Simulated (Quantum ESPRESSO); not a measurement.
**SiC (Moissanite 3C): potentials for phonons**

Wanted: the same phonon run on SiC (Moissanite 3C) at several levels.

Calculated with Quantum ESPRESSO 7.5; DFT LDA, scalar-relativistic, plane waves, PseudoDojo norm-conserving pseudopotentials.

Experimental background.

For SiC, 3C polytype (zincblende) (single crystals from silicon oxide and carbon black reaction at 2800 K, annealed in air), “On melting of silicon carbide under pressure” (2012, arxiv:1210.3244) quotes earlier work: lattice constant a (a of cubic 3C-SiC starting crystals) 4.357 Å [Starting-material characterisation; no method, uncertainty or temperature given].

For SiC, cubic 3C zincblende (literature value), “Insight into the structural, elastic and electronic properties of a new orthorhombic 6O-SiC polytype” (2020, pmc:7200658) quotes earlier work: band gap (indirect gap) 2.4 eV [literature value; measurement temperature and method not stated]; Raman mode (TO) 796 cm⁻¹ at 300 K [natural crystal in rock pores].

For SiC, 3C (beta, cubic zinc blende) (literature average; scatter up to 0.2), “Infrared properties of SiC particles” (1999, arxiv:astro-ph/9903031) quotes earlier work: ε∞ (high-frequency dielectric constant) 6.49 [average of published experimental values; polytype label garbled in the row, 3C inferred …].

“Optical properties of silicon carbide for astrophysical applications I. New laboratory infrared reflectance spectra and optical constants” (2008, arxiv:0803.1210) reports for SiC, 3C (zinc blende), by FTIR reflectance, classical dispersion analysis (high-purity CVD 3C-SiC wafer, 292 K): infrared mode (TO at Gamma) about 797.5 cm⁻¹ [TO position from reflectance band and dispersion fit; imperfect surface polish].

## (1) Starting point

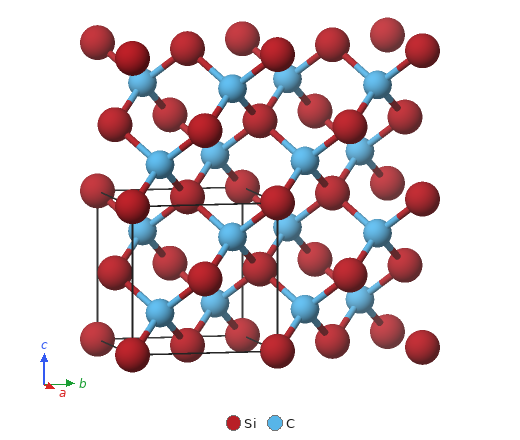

Start, viewed slightly off an axis; silicon red, carbon blue. 1×2×2 cells are drawn. This picture shows the conventional cell, with its axes. Bonds to atoms that aren't drawn are left out. Some periodic images of atoms are drawn too.

## (2) A first look

A cheap run with smearing and empty bands tells whether the crystal has a gap, which decides between fixed occupations and smearing later on.

Contents of probe.in:

```
&control
   calculation = 'scf'
   prefix = 'x'
   outdir = './tmp'
   pseudo_dir = './pseudo'
   tprnfor = .true.
   tstress = .true.
   verbosity = 'high'
/
&system
   ibrav = 0
   nat = 2
   ntyp = 2
   ecutwfc = 82.0
   occupations = 'smearing'
   smearing = 'gaussian'
   degauss = 0.01
/
&electrons
   conv_thr = 1.0d-07
   mixing_beta = 0.7
   electron_maxstep = 100
/
ATOMIC_SPECIES
 Si     28.0850  Si.upf
 C      12.0110  C.upf
CELL_PARAMETERS angstrom
     0.000000000    2.179000000    2.179000000
     2.179000000    0.000000000    2.179000000
     2.179000000    2.179000000    0.000000000
ATOMIC_POSITIONS crystal
 Si     0.000000000   0.000000000   0.000000000
 C      0.250000000   0.250000000   0.250000000
K_POINTS automatic
 8 8 8 0 0 0
```

Command:

```sh
> OMP_NUM_THREADS=1 mpirun -n 4 pw.x -nk 4 -in probe.in > probe.out
```

The program printed:

```text
[banners, grids, parts of the stress and lines that vanish by symmetry left out]
Program PWSCF v.7.5
     Message from routine setup:
     using ibrav=0 with symmetry is DISCOURAGED, use correct ibrav instead
[...]
kinetic-energy cutoff     =      82.0000  Ry
     charge density cutoff     =     328.0000  Ry
     scf convergence threshold =      1.0E-07
[...]
Exchange-correlation= SLA  PW   NOGX NOGC
                           (   1   4   0   0   0   0   0)
[...]
24 Sym. Ops. (no inversion) found
[...]
(     0          1          0      )
                  (     0          0          1      )
[...]
( -0.0000000  1.0000000  0.0000000 )
                  ( -0.0000000  0.0000000  1.0000000 )
[...]
(     1          0         -1      )
                  (     0          0         -1      )
[...]
(  0.0000000  1.0000000 -0.0000000 )
[...]
(     1         -1          0      )
                  (     0         -1          0      )
[...]
(  0.0000000 -0.0000000  1.0000000 )
                  (  0.0000000 -1.0000000  0.0000000 )
[...]
number of k points=    29  Gaussian smearing, width (Ry)=  0.0100
[...]
End of self-consistent calculation
[...]
the Fermi energy is     9.9922 ev
!    total energy              =     -20.63318233 Ry
[...]
convergence has been achieved in   7 iterations
[...]
atom    1 type  1   force =     0.00000000    0.00000000   -0.00000000
     atom    2 type  2   force =     0.00000000   -0.00000000   -0.00000000
[...]
Total force =     0.000000     Total SCF correction =     0.000000
[...]
total   stress  (Ry/bohr**3)                   (kbar)     P=      -49.90
[...]
XML data file, charge density, pseudopotentials, collected wavefunctions

   JOB DONE.
```

Elapsed: 2.5 s, on 4 MPI ranks of Arm Neoverse V1, shared host.

This step gave:

```
volume per atom   : 10.35 Å³
pressure          : -4.99 GPa
gap on the k-mesh : 1.327 eV
```

A gap of 1.3 eV opens on this mesh, so the crystal is taken as an insulator; the start stands at -5.0 GPa.

## (3) Relaxing the cell and atoms

The relaxation runs at a cutoff a fifth above that of the response, since stress converges more slowly with the basis than frequencies do. Forces and stress are brought to rest with tight thresholds.

Contents of relax.in:

```
&control
   calculation = 'vc-relax'
   prefix = 'x'
   outdir = './tmp'
   pseudo_dir = './pseudo'
   tprnfor = .true.
   tstress = .true.
   forc_conv_thr = 2.0d-05
   etot_conv_thr = 1.0d-07
   nstep = 40
/
&system
   ibrav = 0
   nat = 2
   ntyp = 2
   ecutwfc = 98
   occupations = 'fixed'
   nbnd = 6
/
&electrons
   conv_thr = 1.0d-11
   mixing_beta = 0.7
   electron_maxstep = 100
/
&ions
/
&cell
   press_conv_thr = 0.2
/
ATOMIC_SPECIES
 Si     28.0850  Si.upf
 C      12.0110  C.upf
CELL_PARAMETERS angstrom
     0.000000000    2.179000000    2.179000000
     2.179000000    0.000000000    2.179000000
     2.179000000    2.179000000    0.000000000
ATOMIC_POSITIONS crystal
 Si     0.000000000   0.000000000   0.000000000
 C      0.250000000   0.250000000   0.250000000
K_POINTS automatic
 10 10 10 0 0 0
```

Command:

```sh
> OMP_NUM_THREADS=1 mpirun -n 4 pw.x -nk 4 -in relax.in > relax.out
```

The program printed:

```text
[banners, grids, parts of the stress and lines that vanish by symmetry left out]
[banner, memory and clock lines left out]
Program PWSCF v.7.5

[...]
kinetic-energy cutoff     =      98.0000  Ry
     charge density cutoff     =     392.0000  Ry
     scf convergence threshold =      1.0E-11
[...]
energy convergence thresh.=      1.0E-07
     force convergence thresh. =      2.0E-05
     press convergence thresh. =      2.0E-01
     Exchange-correlation= SLA  PW   NOGX NOGC
                           (   1   4   0   0   0   0   0)
[...]
24 Sym. Ops. (no inversion) found
[...]
number of k points=    47
[...]
End of self-consistent calculation
[...]
highest occupied, lowest unoccupied level (ev):     9.2524   10.5812
!    total energy              =     -20.63330537 Ry
[...]
convergence has been achieved in  13 iterations
[...]
atom    1 type  1   force =    -0.00000000    0.00000000   -0.00000000
     atom    2 type  2   force =     0.00000000   -0.00000000    0.00000000
     Total force =     0.000000     Total SCF correction =     0.000000
[...]
total   stress  (Ry/bohr**3)                   (kbar)     P=      -48.93
[...]
number of bfgs steps    =   0
[...]
CELL_PARAMETERS (angstrom)
[...]
ATOMIC_POSITIONS (crystal)
Si               0.0000000000       -0.0000000000        0.0000000000
C                0.2500000000        0.2500000000        0.2500000000
[...]
New effective cutoffs (rho, wfc):  397.75   99.64
[...]
End of self-consistent calculation
[...]
highest occupied, lowest unoccupied level (ev):     9.5684   10.8769
!    total energy              =     -20.63382118 Ry
[...]
convergence has been achieved in  10 iterations
[...]
atom    1 type  1   force =     0.00000000    0.00000000    0.00000000
     atom    2 type  2   force =     0.00000000    0.00000000    0.00000000
     Total force =     0.000000     Total SCF correction =     0.000000
[...]
total   stress  (Ry/bohr**3)                   (kbar)     P=        6.12
[...]
number of bfgs steps    =   1
[...]
CELL_PARAMETERS (angstrom)
[...]
ATOMIC_POSITIONS (crystal)
Si               0.0000000000       -0.0000000000        0.0000000000
C                0.2500000000        0.2500000000        0.2500000000
[...]
New effective cutoffs (rho, wfc):  397.02   99.46
[...]
End of self-consistent calculation
[...]
highest occupied, lowest unoccupied level (ev):     9.5334   10.8441
!    total energy              =     -20.63382872 Ry
[...]
convergence has been achieved in  10 iterations
[...]
atom    1 type  1   force =     0.00000000   -0.00000000   -0.00000000
     atom    2 type  2   force =    -0.00000000    0.00000000    0.00000000
     Total force =     0.000000     Total SCF correction =     0.000000
[...]
total   stress  (Ry/bohr**3)                   (kbar)     P=       -0.20
[...]
number of bfgs steps    =   2
[...]
small trust_radius: resetting bfgs history
[...]
CELL_PARAMETERS (angstrom)
[...]
ATOMIC_POSITIONS (crystal)
Si              -0.0000000000        0.0000000000        0.0000000000
C                0.2500000000        0.2500000000        0.2500000000
[...]
New effective cutoffs (rho, wfc):  397.05   99.47
[...]
End of self-consistent calculation
[...]
highest occupied, lowest unoccupied level (ev):     9.5347   10.8453
!    total energy              =     -20.63382873 Ry
[...]
convergence has been achieved in   7 iterations
[...]
atom    1 type  1   force =    -0.00000000    0.00000000    0.00000000
     atom    2 type  2   force =     0.00000000   -0.00000000   -0.00000000
     Total force =     0.000000     Total SCF correction =     0.000000
[...]
total   stress  (Ry/bohr**3)                   (kbar)     P=        0.03
[...]
bfgs converged in   4 scf cycles and   3 bfgs steps
[...]
End of BFGS Geometry Optimization
     Final enthalpy           =     -20.6338287306 Ry
     File ./tmp/x.bfgs deleted, as requested
[...]
CELL_PARAMETERS (angstrom)
[...]
ATOMIC_POSITIONS (crystal)
Si              -0.0000000000        0.0000000000        0.0000000000
C                0.2500000000        0.2500000000        0.2500000000
[...]
Final scf calculation at the relaxed structure.
[...]
kinetic-energy cutoff     =      98.0000  Ry
     charge density cutoff     =     392.0000  Ry
     scf convergence threshold =      1.0E-13
[...]
press convergence thresh. =      2.0E-01
     Exchange-correlation= SLA  PW   NOGX NOGC
                           (   1   4   0   0   0   0   0)
[...]
24 Sym. Ops. (no inversion) found
[...]
number of k points=    47
[...]
c_bands:  1 eigenvalues not converged
     c_bands:  1 eigenvalues not converged
     c_bands:  1 eigenvalues not converged
     c_bands:  1 eigenvalues not converged
[...]
c_bands:  1 eigenvalues not converged
[...]
End of self-consistent calculation
[...]
highest occupied, lowest unoccupied level (ev):     9.5347   10.8453
!    total energy              =     -20.63382830 Ry
[...]
convergence has been achieved in  21 iterations
[...]
atom    1 type  1   force =     0.00000000   -0.00000000    0.00000000
     atom    2 type  2   force =    -0.00000000    0.00000000    0.00000000
     Total force =     0.000000     Total SCF correction =     0.000000
[...]
total   stress  (Ry/bohr**3)                   (kbar)     P=        0.04
[...]
XML data file, charge density, pseudopotentials, collected wavefunctions
```

Run time: 22 s. Hardware: 4 MPI ranks; 87 s of CPU time.

Step by step:

```
step  energy less that of the first step (eV)  largest force (eV/Å)  pressure (GPa)  volume (Å³)
   1                                   0.0000                0.0000           -4.89        20.69
   2                                  -0.0070                0.0000            0.61        20.18
   3                                  -0.0071                0.0000           -0.02        20.24
   4                                  -0.0071                0.0000            0.00        20.23
   5                                  -0.0071                0.0000            0.00        20.23
```

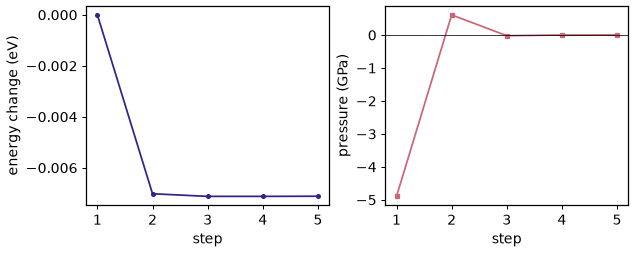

Energy and pressure along the relaxation.

```
conventional cell, symmetrised  before  after  change
                         a (Å)   4.358  4.326  -0.7 %
                         b (Å)   4.358  4.326  -0.7 %
                         c (Å)   4.358  4.326  -0.7 %
              volume (Å³/atom)   10.35  10.12  -2.2 %
```

The relaxed structure:

```cif
data_structure
_symmetry_space_group_name_H-M 'P 1'
_symmetry_Int_Tables_number 1
_cell_length_a 3.0587
_cell_length_b 3.0587
_cell_length_c 3.0587
_cell_angle_alpha 60.000
_cell_angle_beta 60.000
_cell_angle_gamma 60.000
_cell_volume 20.23
loop_
_atom_site_label
_atom_site_type_symbol
_atom_site_fract_x
_atom_site_fract_y
_atom_site_fract_z
_atom_site_occupancy
Si1 Si 0.00000 0.00000 0.00000 1
C2 C 0.25000 0.25000 0.25000 1
```

The last row of the table of steps is pw.x's closing run on a basis chosen anew for the final cell, so its energy can jump.

Numbers from this step:

```
volume per atom   : 10.12 Å³
pressure          : 0.004 GPa
gap on the k-mesh : 1.311 eV
```

The volume changes by -2.2 % from the cell with which this run began.

## (4) Self-consistent run for the response

Perturbation theory inherits every error of the wavefunctions, so the threshold is set near the limit of the arithmetic. With a gap, occupations are fixed, which also allows the response to an electric field.

Contents of scf.in:

```
&control
   calculation = 'scf'
   prefix = 'x'
   outdir = './tmp'
   pseudo_dir = './pseudo'
   tprnfor = .true.
   tstress = .true.
/
&system
   ibrav = 0
   nat = 2
   ntyp = 2
   ecutwfc = 82.0
   occupations = 'fixed'
   nbnd = 6
/
&electrons
   conv_thr = 1.0d-12
   mixing_beta = 0.7
   electron_maxstep = 100
/
ATOMIC_SPECIES
 Si     28.0850  Si.upf
 C      12.0110  C.upf
CELL_PARAMETERS angstrom
     0.000000000    2.162793319    2.162793319
     2.162793319    0.000000000    2.162793319
     2.162793319    2.162793319    0.000000000
ATOMIC_POSITIONS crystal
 Si     0.000000000   0.000000000   0.000000000
 C      0.250000000   0.250000000   0.250000000
K_POINTS automatic
 10 10 10 0 0 0
```

Command:

```sh
> OMP_NUM_THREADS=1 mpirun -n 4 pw.x -nk 4 -in scf.in > scf.out
```

The program printed:

```text
[banners, grids, parts of the stress and lines that vanish by symmetry left out]
[banner, memory and clock lines left out]
Program PWSCF v.7.5

[...]
kinetic-energy cutoff     =      82.0000  Ry
     charge density cutoff     =     328.0000  Ry
     scf convergence threshold =      1.0E-12
[...]
Exchange-correlation= SLA  PW   NOGX NOGC
                           (   1   4   0   0   0   0   0)
[...]
24 Sym. Ops. (no inversion) found
[...]
number of k points=    47
[...]
End of self-consistent calculation
[...]
highest occupied, lowest unoccupied level (ev):     9.5348   10.8453
!    total energy              =     -20.63378358 Ry
[...]
convergence has been achieved in  20 iterations
[...]
atom    1 type  1   force =     0.00000000   -0.00000000   -0.00000000
     atom    2 type  2   force =     0.00000000   -0.00000000   -0.00000000
     Total force =     0.000000     Total SCF correction =     0.000000
[...]
total   stress  (Ry/bohr**3)                   (kbar)     P=       -0.69
[...]
XML data file, charge density, pseudopotentials, collected wavefunctions
```

Elapsed: 6 s, on 4 MPI ranks; 24 s of CPU time.

Numbers from this step:

| Property | Result |
| --- | --- |
| pressure | -0.06900 GPa |
| gap on the k-mesh | 1.310 eV |

The cell stands at -0.069 GPa, close enough for phonons.

(Continued in part 2 of 3.)

[Host names and launcher messages were left out of these logs when they were recorded.]

[Logs are printed without paths, hosts, clocks, repeated set-up lines and the standing remarks that a program may print on its own settings, such as how far it seeks lower states.]

[Hosts, paths, dates, database ids (printed as entryN), source tags and the programs' standing remarks are cut or masked in the printed files.]
